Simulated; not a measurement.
Geometry relaxation of YPd$_{3}$ (part 1 of 2)

System: YPd$_{3}$ (Pm-3m, 4 atoms in the cell).
Method: DFT LDA, scalar-relativistic, plane waves, PAW, no spin polarisation.

The structure derives from an entry of the Crystallography Open Database. Figures and captions count atoms from 1; the log counts them from 0 in places.

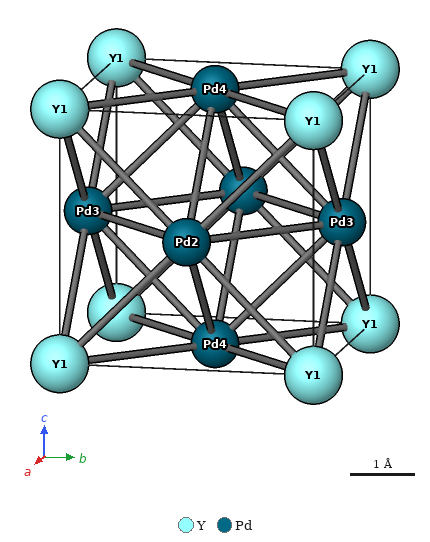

Fig. 1: The starting structure (ball-and-stick view of the cell of the calculation, seen slightly off an axis; atoms are numbered from 1 in the order of the input). An atom can appear more than once, as a periodic image.

### Input
```yaml
crystal:
  lattice:
    - [4.068, 0.0, 0.0]
    - [0.0, 4.068, 0.0]
    - [0.0, 0.0, 4.068]
  atoms:
    - { symbol: "Y", position: [0.0, 0.0, 0.0] }
    - { symbol: Pd, position: [0.0, 0.5, 0.5] }
    - { symbol: Pd, position: [0.5, 0.0, 0.5] }
    - { symbol: Pd, position: [0.5, 0.5, 0.0] }
basis:
  ecutwfc: 420
kpoints:
  mp_grid: { grid: [10, 10, 10] }
hamiltonian:
  xc: lda
scf:
  occupations: { method: gaussian, width: 0.1 }
output:
  forces: true
  stress: true
  eigenvalues: true
relax:
  adjacent_minimum: "off"
  f_tol: 0.005
  max_steps: 80
  cell: { stress_tol: 0.05 }
```

Command:
```bash
dft run input.yaml --threads 1 --pin off --max-ram 3072MiB --backend cpu --events-out ev --progress --plain --runs-dir out
```

### What the program printed
```
Engine: dft, x86_64-unknown-linux-gnu
Pseudopotentials: kind: paw
Pseudopotential: Y, paw, valence charge 11, recommended cutoff 420 eV (normal), Y.paw
Pseudopotential: Pd, paw, valence charge 18, recommended cutoff 420 eV (normal), Pd.paw
Functional definition: SPW92
  exchange = slater_x
  correlation = pw_c
Crystal: 4 atoms, lattice volume = 67.320 Å³
Basis set: ecut = 420 eV, 1357 PW (Γ)
Bands: 39, of which v1, the nominal top of the filled ones, is band 33 counted from 1 (32 counted from 0)
Symmetry: 48 space group operations
Space group: Pm-3m (ITA 221), of the structure as read, at distance tolerance 4.1e-5 Å
k-points: 56 of 1000
Non-local potential: Y, projectors of the file, l = 0: 3, l = 1: 2, l = 2: 2, l = 3: 1
Non-local potential: Pd, projectors of the file, l = 0: 2, l = 1: 2, l = 2: 2, l = 3: 1
PAW form: soft (Blöchl's): semilocal exchange-correlation on the pseudo side does not see the compensation charge
PAW frozen core: Y, regenerated for the run's functional, and the local potential with it (the file was generated under x = pbe(κ = 0.804, μ = 0.2195149727645171), c = pbe(β = 0.06672455060314922))
PAW frozen core: Pd, regenerated for the run's functional, and the local potential with it (the file was generated under x = pbe(κ = 0.804, μ = 0.2195149727645171), c = pbe(β = 0.06672455060314922))
PAW one-centre angular grid: Y, 590 points (default); XC on 64 Gauss nodes
PAW one-centre angular grid: Pd, 590 points (default); XC on 64 Gauss nodes
Initial density: superposition of atomic densities (neutral atoms: chi_scale 0, normalization atom), corrected by the library's trained network
Initial wavefunctions: pseudopotential atomic-orbital guess
Functional: x = slater, c = lda
SCF iter   1: F=—  HF=-24282.856995 eV  |F-HF|=—  |Δ(HF+E_count)|=         —  Δρ=1.22e-2  dr2=1.08e-1  ethr=1.77e-3  ⟨swp⟩=5.3  Hψ=7845  notcnv=0
preconditioner: auto → Kerker (q_TF=auto, 2.712 Å⁻¹)  [metal: Δε(μ)=0.022 eV  Ē_g=9.067 eV  σ=0.100 eV  W_gap=0.12  n_scr=26 (ndim 8)  ℏωp=28.3 eV  f_vac=0.000  D(μ)=1.89/eV (n_scr^D=18)]
SCF iter   2: F=—  HF=-24282.841243 eV  |F-HF|=—  |Δ(HF+E_count)|=   1.58e-2  Δρ=4.76e-3  dr2=1.67e-2  ethr=1.66e-4  ⟨swp⟩=1.0  Hψ=2632  notcnv=0
SCF iter   3: F=—  HF=-24282.838354 eV  |F-HF|=—  |Δ(HF+E_count)|=   2.89e-3  Δρ=1.03e-3  dr2=9.59e-4  ethr=2.57e-5  ⟨swp⟩=2.0  Hψ=2343  notcnv=0
SCF iter   4: F=—  HF=-24282.838170 eV  |F-HF|=—  |Δ(HF+E_count)|=   1.84e-4  Δρ=2.33e-4  dr2=6.80e-5  ethr=1.47e-6  ⟨swp⟩=1.9  Hψ=2576  notcnv=0
SCF iter   5: F=—  HF=-24282.838154 eV  |F-HF|=—  |Δ(HF+E_count)|=   1.65e-5  Δρ=6.03e-5  dr2=2.69e-6  ethr=1.05e-7  ⟨swp⟩=2.0  Hψ=2939  notcnv=0
SCF iter   6: F=-24282.838153 eV  HF=-24282.838153 eV  |F-HF|=2.61e-8  |Δ(HF+E_count)|=   5.88e-7  Δρ=8.17e-6  dr2=4.89e-8  ethr=1.54e-10  ⟨swp⟩=6.8  Hψ=9310  notcnv=0
SCF 1 converged in 6 iterations: F = -24282.838153 eV  dr2 = 4.89e-8
  greatest PAW one-centre occupation: 0.998 electrons in one spin orbital (limit 2), on the Pd atom at site 2 (counted from 0), in its partial waves of l = 0
relax step   1: F+E_penalty+E_count = -24282.83815306 eV  Δ(F+E_penalty+E_count) = +0.000e0 eV  max|allowed force component| = 4.273e-29 eV/Å  Δτ_max = 0.0000 Å  P = -5.687 GPa  Ω = 67.320 Å³  (6 SCF iters, dr2 threshold 1.00e-7 eV, accepted)
Crystal: 4 atoms, lattice volume = 60.716 Å³
Basis set: ecut = 420 eV, 1213 PW (Γ)
Initial density: handed on by an earlier stage of this run
Initial wavefunctions: those handed on with the density
iter 1 solved again at ethr=1.36e-3 eV; its pass at ethr=3.10e-3 eV (dr2=8.81e-1 eV) is discarded
SCF iter   1: F=—  HF=-24282.904596 eV  |F-HF|=—  |Δ(HF+E_count)|=         —  Δρ=2.81e-2  dr2=8.85e-1  ethr=1.36e-3  ⟨swp⟩=1.0  Hψ=9382  notcnv=0
preconditioner: auto → Kerker (q_TF=auto, 2.759 Å⁻¹)  [metal: Δε(μ)=0.017 eV  Ē_g=9.546 eV  σ=0.100 eV  W_gap=0.10  n_scr=18 (ndim 8)  ℏωp=29.8 eV  f_vac=0.000  D(μ)=2.76/eV (n_scr^D=26)]
SCF iter   2: F=—  HF=-24282.802055 eV  |F-HF|=—  |Δ(HF+E_count)|=   1.03e-1  Δρ=1.43e-2  dr2=2.79e-1  ethr=1.36e-3  ⟨swp⟩=2.0  Hψ=2442  notcnv=0
SCF iter   3: F=—  HF=-24282.747598 eV  |F-HF|=—  |Δ(HF+E_count)|=   5.45e-2  Δρ=4.07e-3  dr2=2.76e-2  ethr=4.29e-4  ⟨swp⟩=1.9  Hψ=2686  notcnv=0  defer=1
SCF iter   4: F=—  HF=-24282.740832 eV  |F-HF|=—  |Δ(HF+E_count)|=   6.77e-3  Δρ=1.02e-3  dr2=5.93e-4  ethr=4.24e-5  ⟨swp⟩=1.7  Hψ=2770  notcnv=0  defer=2
SCF iter   5: F=—  HF=-24282.740662 eV  |F-HF|=—  |Δ(HF+E_count)|=   1.69e-4  Δρ=1.45e-4  dr2=6.81e-6  ethr=9.12e-7  ⟨swp⟩=2.1  Hψ=3106  notcnv=0  defer=2
SCF iter   6: F=—  HF=-24282.740665 eV  |F-HF|=—  |Δ(HF+E_count)|=   2.67e-6  Δρ=2.42e-5  dr2=3.32e-7  ethr=6.15e-10  ⟨swp⟩=7.3  Hψ=8801  notcnv=0
SCF iter   7: F=-24282.740665 eV  HF=-24282.740665 eV  |F-HF|=3.99e-9  |Δ(HF+E_count)|=   4.19e-8  Δρ=5.13e-6  dr2=1.44e-8  ethr=5.10e-10  ⟨swp⟩=2.0  Hψ=7405  notcnv=0
SCF 2 converged in 7 iterations: F = -24282.740665 eV  dr2 = 1.44e-8
  greatest PAW one-centre occupation: 0.998 electrons in one spin orbital (limit 2), on the Pd atom at site 3 (counted from 0), in its partial waves of l = 0
relax step   2: F+E_penalty+E_count = -24282.74066507 eV  Δ(F+E_penalty+E_count) = +9.749e-2 eV  max|allowed force component| = 8.759e-30 eV/Å  Δτ_max = 0.0000 Å  P = +12.251 GPa  Ω = 60.716 Å³  energy of the carried Pulay correction = +9.739e-4 eV  (7 SCF iters, dr2 threshold 4.00e-7 eV, rejected (line search))
Crystal: 4 atoms, lattice volume = 65.076 Å³
Basis set: ecut = 420 eV, 1309 PW (Γ)
iter 1 solved again at ethr=6.02e-4 eV; its pass at ethr=3.10e-3 eV (dr2=3.91e-1 eV) is discarded
SCF iter   1: F=—  HF=-24282.966323 eV  |F-HF|=—  |Δ(HF+E_count)|=         —  Δρ=1.76e-2  dr2=3.92e-1  ethr=6.02e-4  ⟨swp⟩=1.0  Hψ=10775  notcnv=0
preconditioner: auto → Kerker (q_TF=auto, 2.728 Å⁻¹)  [metal: Δε(μ)=0.056 eV  Ē_g=9.443 eV  σ=0.100 eV  W_gap=0.31  n_scr=26 (ndim 8)  ℏωp=28.7 eV  f_vac=0.000  D(μ)=1.22/eV (n_scr^D=6)]
SCF iter   2: F=—  HF=-24282.897120 eV  |F-HF|=—  |Δ(HF+E_count)|=   6.92e-2  Δρ=6.75e-3  dr2=3.66e-2  ethr=6.02e-4  ⟨swp⟩=2.0  Hψ=3286  notcnv=0
SCF iter   3: F=—  HF=-24282.889288 eV  |F-HF|=—  |Δ(HF+E_count)|=   7.83e-3  Δρ=3.35e-3  dr2=1.40e-2  ethr=5.63e-5  ⟨swp⟩=1.0  Hψ=2320  notcnv=0
SCF iter   4: F=—  HF=-24282.884928 eV  |F-HF|=—  |Δ(HF+E_count)|=   4.36e-3  Δρ=7.80e-4  dr2=4.48e-4  ethr=2.16e-5  ⟨swp⟩=2.0  Hψ=2972  notcnv=0
SCF iter   5: F=—  HF=-24282.884784 eV  |F-HF|=—  |Δ(HF+E_count)|=   1.45e-4  Δρ=2.39e-4  dr2=5.33e-5  ethr=6.89e-7  ⟨swp⟩=2.0  Hψ=3039  notcnv=0
SCF iter   6: F=—  HF=-24282.884775 eV  |F-HF|=—  |Δ(HF+E_count)|=   8.87e-6  Δρ=8.41e-5  dr2=6.47e-6  ethr=8.20e-8  ⟨swp⟩=2.0  Hψ=3004  notcnv=0
SCF iter   7: F=—  HF=-24282.884776 eV  |F-HF|=—  |Δ(HF+E_count)|=   6.49e-7  Δρ=1.40e-5  dr2=1.81e-7  ethr=9.95e-9  ⟨swp⟩=2.2  Hψ=2837  notcnv=0
SCF iter   8: F=—  HF=-24282.884772 eV  |F-HF|=—  |Δ(HF+E_count)|=   4.06e-6  Δρ=2.39e-6  dr2=4.54e-9  ethr=2.78e-10  ⟨swp⟩=2.0  Hψ=2940  notcnv=0
SCF iter   9: F=—  HF=-24282.884772 eV  |F-HF|=—  |Δ(HF+E_count)|=  9.90e-10  Δρ=8.28e-7  dr2=5.08e-10  ethr=6.99e-12  ⟨swp⟩=2.0  Hψ=3087  notcnv=0
SCF iter  10: F=-24282.884772 eV  HF=-24282.884772 eV  |F-HF|=0.00e0  |Δ(HF+E_count)|=  1.09e-10  Δρ=1.16e-7  dr2=9.80e-12  ethr=1.00e-12  ⟨swp⟩=4.4  Hψ=7730  notcnv=0
the search or the solves at the SCF's close seem to have found levels that the self-consistency loop had missed (the run counts 1). By its estimate they hold under 1e-12 electrons; where the run keeps them, the occupations were computed again with them
SCF 3 converged in 10 iterations: F = -24282.884772 eV  dr2 = 9.80e-12
relax step   3: F+E_penalty+E_count = -24282.88477151 eV  Δ(F+E_penalty+E_count) = -4.662e-2 eV  max|allowed force component| = 2.337e-29 eV/Å  Δτ_max = 0.0000 Å  P = -0.756 GPa  Ω = 65.076 Å³  energy of the carried Pulay correction = +3.200e-4 eV  (10 SCF iters, accepted)
Crystal: 4 atoms, lattice volume = 64.776 Å³
iter 1 solved again at ethr=2.65e-6 eV; its pass at ethr=3.10e-3 eV (dr2=1.72e-3 eV) is discarded
SCF iter   1: F=—  HF=-24282.885910 eV  |F-HF|=—  |Δ(HF+E_count)|=         —  Δρ=1.27e-3  dr2=1.96e-3  ethr=2.65e-6  ⟨swp⟩=2.0  Hψ=8743  notcnv=0
preconditioner: auto → Kerker (q_TF=auto, 2.730 Å⁻¹)  [metal: Δε(μ)=0.065 eV  Ē_g=9.324 eV  σ=0.100 eV  W_gap=0.35  n_scr=26 (ndim 8)  ℏωp=28.8 eV  f_vac=0.000  D(μ)=1.66/eV (n_scr^D=6)]
SCF iter   2: F=—  HF=-24282.885665 eV  |F-HF|=—  |Δ(HF+E_count)|=   2.45e-4  Δρ=6.05e-4  dr2=5.57e-4  ethr=2.65e-6  ⟨swp⟩=1.0  Hψ=2184  notcnv=0
SCF iter   3: F=—  HF=-24282.885552 eV  |F-HF|=—  |Δ(HF+E_count)|=   1.13e-4  Δρ=1.68e-4  dr2=5.23e-5  ethr=8.58e-7  ⟨swp⟩=1.4  Hψ=2284  notcnv=0
SCF iter   4: F=—  HF=-24282.885542 eV  |F-HF|=—  |Δ(HF+E_count)|=   9.66e-6  Δρ=4.82e-5  dr2=1.73e-6  ethr=8.04e-8  ⟨swp⟩=2.0  Hψ=2656  notcnv=0
iter 5 did not close the SCF: its close was put off for the readings that it lacked (scf_convergence_deferred on its scf_iter line)
SCF iter   5: F=-24282.885542 eV  HF=-24282.885542 eV  |F-HF|=2.03e-8  |Δ(HF+E_count)|=   5.85e-7  Δρ=9.37e-6  dr2=4.36e-8  ethr=2.66e-9  ⟨swp⟩=2.0  Hψ=3060  notcnv=0
SCF iter   6: F=-24282.885542 eV  HF=-24282.885542 eV  |F-HF|=8.15e-10  |Δ(HF+E_count)|=   7.77e-9  Δρ=1.60e-6  dr2=1.76e-9  ethr=6.71e-11  ⟨swp⟩=2.0  Hψ=6694  notcnv=0
SCF 4 converged in 6 iterations: F = -24282.885542 eV  dr2 = 1.76e-9
relax step   4: F+E_penalty+E_count = -24282.88554155 eV  Δ(F+E_penalty+E_count) = -7.700e-4 eV  max|allowed force component| = 1.083e-29 eV/Å  Δτ_max = 0.0000 Å  P = -0.017 GPa  Ω = 64.776 Å³  energy of the carried Pulay correction = +3.636e-4 eV  (6 SCF iters, dr2 threshold 4.00e-7 eV, accepted)
Initial wavefunctions: pseudopotential atomic-orbital guess (no wavefunctions were taken with the density)
iter 1 solved again at ethr=1.21e-8 eV; its pass at ethr=3.10e-3 eV (dr2=7.90e-6 eV) is discarded
SCF iter   1: F=—  HF=-24282.885145 eV  |F-HF|=—  |Δ(HF+E_count)|=         —  Δρ=3.11e-5  dr2=9.66e-8  ethr=1.21e-8  ⟨swp⟩=3.6  Hψ=13921  notcnv=0
preconditioner: auto → Kerker (q_TF=auto, 2.730 Å⁻¹)  [metal: Δε(μ)=0.055 eV  Ē_g=9.333 eV  σ=0.100 eV  W_gap=0.30  n_scr=26 (ndim 8)  ℏωp=28.8 eV  f_vac=0.000  D(μ)=1.65/eV (n_scr^D=6)]
SCF iter   2: F=—  HF=-24282.885144 eV  |F-HF|=—  |Δ(HF+E_count)|=   8.12e-7  Δρ=1.57e-5  dr2=2.30e-8  ethr=1.49e-10  ⟨swp⟩=2.0  Hψ=3752  notcnv=0
SCF iter   3: F=—  HF=-24282.885144 eV  |F-HF|=—  |Δ(HF+E_count)|=   7.97e-9  Δρ=2.72e-6  dr2=9.17e-10  ethr=3.53e-11  ⟨swp⟩=2.0  Hψ=3993  notcnv=0
iter 4 did not close the SCF: its close was put off for the readings that it lacked (scf_convergence_deferred on its scf_iter line)
SCF iter   4: F=-24282.885144 eV  HF=-24282.885144 eV  |F-HF|=0.00e0  |Δ(HF+E_count)|=  3.27e-10  Δρ=2.19e-7  dr2=1.86e-11  ethr=1.41e-12  ⟨swp⟩=2.0  Hψ=3147  notcnv=0
iter 5 did not close the SCF: its close was put off for the readings that it lacked (scf_convergence_deferred on its scf_iter line)
SCF iter   5: F=-24282.885144 eV  HF=-24282.885144 eV  |F-HF|=0.00e0  |Δ(HF+E_count)|=  7.28e-12  Δρ=4.22e-8  dr2=1.53e-12  ethr=1.00e-12  ⟨swp⟩=1.0  Hψ=2184  notcnv=0
iter 6 did not close the SCF: its close was put off for the readings that it lacked (scf_convergence_deferred on its scf_iter line)
SCF iter   6: F=-24282.885144 eV  HF=-24282.885144 eV  |F-HF|=0.00e0  |Δ(HF+E_count)|=  7.28e-12  Δρ=1.07e-8  dr2=1.36e-13  ethr=1.00e-12  ⟨swp⟩=1.0  Hψ=2184  notcnv=0
iter 7 did not close the SCF: its close was put off for the readings that it lacked (scf_convergence_deferred on its scf_iter line)
SCF iter   7: F=-24282.885144 eV  HF=-24282.885144 eV  |F-HF|=3.64e-12  |Δ(HF+E_count)|=    0.00e0  Δρ=1.76e-9  dr2=3.39e-15  ethr=1.00e-12  ⟨swp⟩=1.0  Hψ=2184  notcnv=0
SCF iter   8: F=-24282.885144 eV  HF=-24282.885144 eV  |F-HF|=7.28e-12  |Δ(HF+E_count)|=    0.00e0  Δρ=4.39e-10  dr2=2.53e-16  ethr=1.00e-12  ⟨swp⟩=1.0  Hψ=4592  notcnv=0
SCF 5 converged in 8 iterations: F = -24282.885144 eV  dr2 = 2.53e-16
  greatest PAW one-centre occupation: 0.998 electrons in one spin orbital (limit 2), on the Pd atom at site 1 (counted from 0), in its partial waves of l = 0
relax step   5: F+E_penalty+E_count = -24282.88514404 eV  Δ(F+E_penalty+E_count) = +3.975e-4 eV  max|allowed force component| = 1.752e-29 eV/Å  Δτ_max = 0.0000 Å  P = -0.011 GPa  Ω = 64.776 Å³  stress off target by 1.07e-2 GPa  SCF on the basis re-selected at this cell (its energy is not comparable with the rows above)  (8 SCF iters)
```

A run of the LDA cell relaxation behind this (4 atoms in its input) took 46 s (wall time) on one thread of Arm Neoverse V1, with a peak memory of 0.4 GiB. The host was shared, so the time is rough. The program was a development build.
